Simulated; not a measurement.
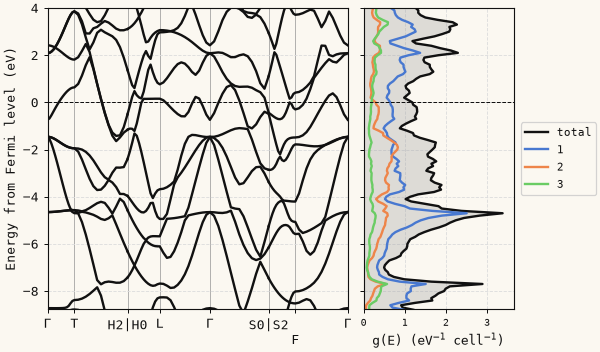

Band structure and density of states. Energies are counted from the Fermi level. The partial curves are projected on Löwdin-orthogonalised atomic shells.

The material is B5N, space group R-3m (No. 166), 6 atoms in the cell.

Level of theory: DFT PBE, scalar-relativistic, plane waves, PAW, no spin polarisation, 12×12×12 k mesh, 420 eV cutoff, Gaussian smearing of 0.1 eV.

### The numbered curves are projections. Which is which? The candidates: B 2p, B 2s, N 2p.

1 is B 2p; 2 is N 2p; 3 is B 2s.

### Does this material conduct, going by its bands?

A metal: 2 bands cross the Fermi level along this path.

The structure is an invented one, so it need not be a known or stable phase.

Run time: the PBE single point behind this (6 atoms in its input) took 71 s (wall time) on one thread of Arm Neoverse V1, with a peak memory of 0.47 GiB. The host was shared, and the program was a development build.
